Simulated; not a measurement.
## Single-point calculation, with input and output: YMgAl

YMgAl (9 atoms in the cell), computed with DFT LDA, scalar-relativistic, plane waves, PAW, no spin polarisation.

The structure derives from a Materials Project entry. Figures and captions count atoms from 1; the log counts them from 0 in places.

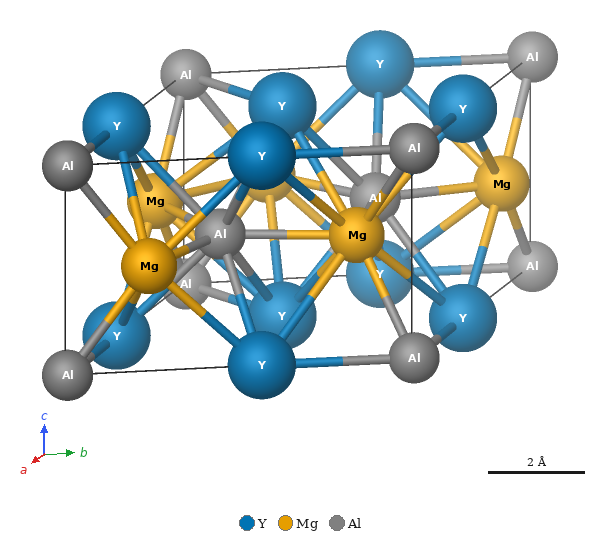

**Figure 1.** The structure (ball-and-stick view of the cell of the calculation, seen slightly off an axis).

### The input
```yaml
crystal:
  lattice:
    - [7.3572712896, 0.0, 0.0]
    - [-3.6786356448, 6.3715838394, 0.0]
    - [0.0, 0.0, 4.55025859]
  atoms:
    - { symbol: "Y", position: [0.0, 0.56708074, 0.0] }
    - { symbol: "Y", position: [0.43291926, 0.43291926, 0.0] }
    - { symbol: "Y", position: [0.56708074, 0.0, 0.0] }
    - { symbol: Mg, position: [0.7581923, 0.7581923, 0.5] }
    - { symbol: Mg, position: [0.2418077, 0.0, 0.5] }
    - { symbol: Mg, position: [0.0, 0.2418077, 0.5] }
    - { symbol: Al, position: [0.66666667, 0.33333333, 0.5] }
    - { symbol: Al, position: [0.0039236712, 0.0078473424, 0.0] }
    - { symbol: Al, position: [0.33333333, 0.66666667, 0.5] }
basis:
  ecutwfc: 420
  fft_grid_basis: typed
kpoints:
  mp_grid: { grid: [6, 6, 8] }
hamiltonian:
  xc: lda
  pseudopotentials: { kind: paw }
scf:
  occupations: { method: gaussian, width: 0.05 }
output:
  forces: true
  stress: true
  eigenvalues: true
  bader: true
  write_density: true
  volumetric_format: npy
```

Machine: 2 threads of Arm Neoverse N1, 98 GiB of memory available, shared host.

Command:
```bash
dft run input.yaml --threads 2 --pin off --max-ram 4096MiB --backend cpu --events-out ev --progress --plain --runs-dir out
```

### Output
```
Engine: dft, aarch64-unknown-linux-gnu
Pseudopotentials: kind: paw
Pseudopotential: Y, paw, valence charge 11, recommended cutoff 420 eV (normal), Y.paw
Pseudopotential: Mg, paw, valence charge 10, recommended cutoff 420 eV (normal), Mg.paw
Pseudopotential: Al, paw, valence charge 3, recommended cutoff 420 eV (normal), Al.paw
Functional definition: SPW92
  exchange = slater_x
  correlation = pw_c
Crystal: 9 atoms, lattice volume = 213.305 Å³
Basis set: ecut = 420 eV, 4203 PW (Γ)
Bands: 45, of which v1, the nominal top of the filled ones, is band 36 counted from 1 (35 counted from 0)
Symmetry: 2 space group operations
Space group: Pm (ITA 6), of the structure as read, at distance tolerance 6.0e-5 Å
k-points: 100 of 288 (time reversal used)
Non-local potential: Y, projectors of the file, l = 0: 3, l = 1: 2, l = 2: 2, l = 3: 1
Non-local potential: Mg, projectors of the file, l = 0: 3, l = 1: 2, l = 2: 1
Non-local potential: Al, projectors of the file, l = 0: 2, l = 1: 2, l = 2: 1
PAW form: soft (Blöchl's): semilocal exchange-correlation on the pseudo side does not see the compensation charge
PAW frozen core: Y, regenerated for the run's functional, and the local potential with it (the file was generated under x = pbe(κ = 0.804, μ = 0.2195149727645171), c = pbe(β = 0.06672455060314922))
PAW frozen core: Mg, regenerated for the run's functional, and the local potential with it (the file was generated under x = pbe(κ = 0.804, μ = 0.2195149727645171), c = pbe(β = 0.06672455060314922))
PAW frozen core: Al, regenerated for the run's functional, and the local potential with it (the file was generated under x = pbe(κ = 0.804, μ = 0.2195149727645171), c = pbe(β = 0.06672455060314922))
PAW one-centre angular grid: Y, 590 points (default); XC on 64 Gauss nodes
PAW one-centre angular grid: Mg, 110 points (default); XC on 64 Gauss nodes
PAW one-centre angular grid: Al, 110 points (default); XC on 64 Gauss nodes
Initial density: superposition of atomic densities (neutral atoms: chi_scale 0, normalization atom), corrected by the library's trained network
Initial wavefunctions: pseudopotential atomic-orbital guess
Functional: x = slater, c = lda
SCF iter   1: F=—  HF=-18483.011295 eV  |F-HF|=—  |Δ(HF+E_count)|=         —  Δρ=5.27e-3  dr2=3.14e-2  ethr=1.77e-3  ⟨swp⟩=7.7  Hψ=18716  notcnv=0
preconditioner: auto → Kerker (q_TF=auto, 2.277 Å⁻¹)  [metal: Δε(μ)=0.005 eV  Ē_g=4.089 eV  σ=0.050 eV  W_gap=0.06  n_scr=44 (ndim 8)  ℏωp=12.5 eV  f_vac=0.000  D(μ)=2.13/eV (n_scr^D=6)]
SCF iter   2: F=—  HF=-18483.000202 eV  |F-HF|=—  |Δ(HF+E_count)|=   1.11e-2  Δρ=2.43e-3  dr2=6.40e-3  ethr=4.36e-5  ⟨swp⟩=2.0  Hψ=9095  notcnv=0  defer=68
SCF iter   3: F=—  HF=-18482.998940 eV  |F-HF|=—  |Δ(HF+E_count)|=   1.26e-3  Δρ=7.12e-4  dr2=1.00e-3  ethr=8.89e-6  ⟨swp⟩=2.0  Hψ=5624  notcnv=0  defer=68
SCF iter   4: F=—  HF=-18482.998838 eV  |F-HF|=—  |Δ(HF+E_count)|=   1.02e-4  Δρ=1.30e-4  dr2=5.18e-5  ethr=1.39e-6  ⟨swp⟩=2.4  Hψ=6052  notcnv=0  defer=68
SCF iter   5: F=—  HF=-18482.998837 eV  |F-HF|=—  |Δ(HF+E_count)|=   3.24e-7  Δρ=2.95e-5  dr2=2.32e-6  ethr=7.19e-8  ⟨swp⟩=2.1  Hψ=5936  notcnv=0  defer=68
SCF iter   6: F=—  HF=-18482.998836 eV  |F-HF|=—  |Δ(HF+E_count)|=   7.58e-7  Δρ=7.51e-6  dr2=1.89e-7  ethr=3.22e-9  ⟨swp⟩=2.0  Hψ=7748  notcnv=0  defer=68
SCF iter   7: F=-18482.998836 eV  HF=-18482.998836 eV  |F-HF|=1.31e-8  |Δ(HF+E_count)|=   3.95e-8  Δρ=2.39e-6  dr2=1.44e-8  ethr=1.39e-10  ⟨swp⟩=9.5  Hψ=17511  notcnv=0
SCF 1 converged in 7 iterations: F = -18482.998836 eV  dr2 = 1.44e-8
  greatest PAW one-centre occupation: 1.000 electrons in one spin orbital (limit 2), on the Mg atom at site 5 (counted from 0), in its partial waves of l = 1
SCF converged after 7 iterations
Free energy (F): -18482.998836 eV
Harris-Foulkes:  -18482.998836 eV  (|F-HF|=1.31e-8)
Internal energy: -18482.996185 eV  (E = F + TS)
E sigma→0 (E₀):  -18482.997511 eV
Entropy (-TS):   -0.002651 eV (-0.295 meV/atom)
Fermi energy:    7.500733 eV
--- Per-component energies (eV) ---
  E_band       = -1391.245666
  E_kinetic    = 1205.208422
  E_local      = -7002.794672  (includes V_loc(G=0)·N_el)
  E_nonlocal   = 484.339530
  E_hartree    = 2489.229026
  E_xc         = -715.505077
  E_vxc        = -790.561469  (∫ρ·V_xc dr)
  E_paw        = -10316.025132  (= ΣΔE_a)
  E_vpaw       = -265.896069  (= ΣTr[D̂ρ^β])
  E_aug_tail   = -0.000006  (compensation charges beyond the density's cutoff)
  E_ewald      = -4629.055621
  E_core_change = 1.607345  (= ΣΔE_core)
  E_smearing   = -0.002651  (= −TS)
  E_closure    = -0.000000  (closes the sum)
  Σ components = -18482.998836   (vs F -18482.998836, Δ=0.00e0)
--- Forces (eV/Å), atoms counted from 1 ---
  atom   1  Y     -0.00735162     0.01896789     0.00000000
  atom   2  Y      0.01918987     0.03813292     0.00000000
  atom   3  Y     -0.00663932     0.00563951     0.00000000
  atom   4  Mg     0.00842317     0.03093205     0.00000000
  atom   5  Mg     0.01134355     0.01528477    -0.00000000
  atom   6  Mg    -0.02292170     0.05374495     0.00000000
  atom   7  Al     0.00824228     0.00822989     0.00000000
  atom   8  Al    -0.00201772    -0.17945273    -0.00000000
  atom   9  Al    -0.00826933     0.00851323     0.00000000
  max |Σ_I F_I| component: 7.52e-6 eV/Å
--- Stress (GPa, compression-positive) ---
       -3.160139       0.123952       0.000000
        0.123952      -3.154610      -0.000000
        0.000000      -0.000000      -3.456768
  P = ⅓ Tr σ = -3.2572 GPa (-32.572 kbar)
--- Band table (eV; the first three rows and the last of 100) ---
  k-point 0: bands = ["-67.2467", "-67.2343", "-67.2212", "-35.0939", "-35.0748", "-35.0579", "-34.6820", "-34.6740", "-34.6680", "-34.6646", "-34.6615", "-34.6543", "-34.6492", "-34.6486", "-34.6394", "-15.2351", "-15.2212", "-15.1941", "-15.1354", "-15.1242", "-15.0946", "-15.0801", "-14.9768", "-14.9637", "0.2561", "2.3107", "3.4007", "4.4147", "4.4422", "4.8390", "4.8511", "6.7033", "6.7652", "7.1561", "7.9894", "7.9916", "8.0143", "8.0180", "8.2060", "8.2707", "8.4419", "8.4818", "10.3965", "10.4099", "10.4151"]
  k-point 1: bands = ["-67.2467", "-67.2343", "-67.2212", "-35.0938", "-35.0747", "-35.0577", "-34.6820", "-34.6739", "-34.6680", "-34.6647", "-34.6615", "-34.6543", "-34.6493", "-34.6486", "-34.6394", "-15.2346", "-15.2206", "-15.1932", "-15.1351", "-15.1294", "-15.0990", "-15.0845", "-14.9765", "-14.9634", "0.3796", "2.3961", "3.3329", "4.4863", "4.5154", "4.9487", "4.9654", "5.8625", "6.7571", "7.1882", "7.4686", "7.4953", "8.0835", "8.1450", "8.3338", "8.5368", "8.5545", "9.0001", "10.0713", "10.0851", "10.7404"]
  k-point 2: bands = ["-67.2467", "-67.2343", "-67.2212", "-35.0936", "-35.0743", "-35.0574", "-34.6821", "-34.6739", "-34.6681", "-34.6647", "-34.6615", "-34.6543", "-34.6493", "-34.6486", "-34.6394", "-15.2333", "-15.2193", "-15.1910", "-15.1421", "-15.1342", "-15.1094", "-15.0949", "-14.9757", "-14.9625", "0.7401", "2.5997", "3.1802", "4.6398", "4.6642", "4.7890", "5.3138", "5.3344", "6.3355", "6.8760", "6.9202", "6.9641", "8.0570", "8.1269", "8.8191", "8.8328", "8.8681", "9.4459", "9.5869", "9.6024", "10.5404"]
  k-point 99: bands = ["-67.2467", "-67.2343", "-67.2212", "-35.0915", "-35.0731", "-35.0592", "-34.6822", "-34.6739", "-34.6682", "-34.6648", "-34.6615", "-34.6544", "-34.6493", "-34.6485", "-34.6394", "-15.2315", "-15.1820", "-15.1765", "-15.1517", "-15.1234", "-15.1185", "-15.1019", "-15.0338", "-14.9832", "2.4076", "2.4730", "2.5016", "3.2678", "4.4611", "5.0042", "5.7269", "6.0115", "6.4088", "6.4169", "6.6814", "6.8208", "8.1225", "8.2725", "8.4571", "8.5585", "8.8792", "9.2652", "9.3231", "10.1203", "10.1551"]
--- Bader charges: 9 sites ---
  site symbol  charge [e]  shift [e]
     0      Y      1.1887     0.0000
     1      Y      1.1843     0.0000
     2      Y      1.1866     0.0000
     3     Mg      1.0948     0.0000
     4     Mg      1.1051     0.0000
     5     Mg      1.1151     0.0000
     6     Al     -2.1680     0.0000
     7     Al     -2.5385     0.0000
     8     Al     -2.1681     0.0000
  estimated error of the sums over rays = 7.1e-4 e
```

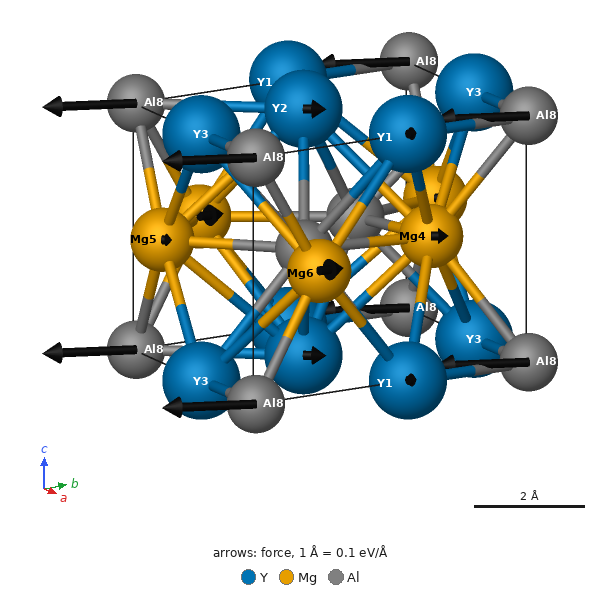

**Figure 2.** Forces on the atoms as black arrows (ball-and-stick view of the cell of the calculation, seen slightly off an axis; atoms are numbered from 1 in the order of the input); the smallest are left out. The largest act on Al8 (0.18 eV/Å); Mg6 (0.06 eV/Å). The geometry is not a stationary point of this energy.

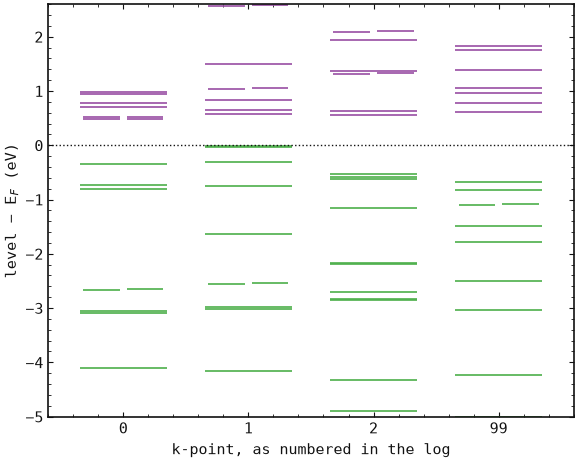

**Figure 3.** Kohn–Sham levels near the Fermi level (dotted) at the few k-points that the log prints; levels within 0.02 eV of each other stand side by side. The system is metallic on the full mesh.

### Summary

| quantity | value |
| --- | --- |
| outcome | converged |
| space group (tolerance 0.01 Å) | Pm (6) |
| electrons treated | 72 |
| free energy | −18482.9988 eV |
| Fermi energy | 7.501 eV |
| gap on the k-point mesh | none (metallic) |
| pressure | −3.26 GPa |
| largest force (length of the vector) | 0.179 eV/Å |
| wall time | 1.9 min (CPU time 3.9 min) |
| peak memory | 0.84 GiB |
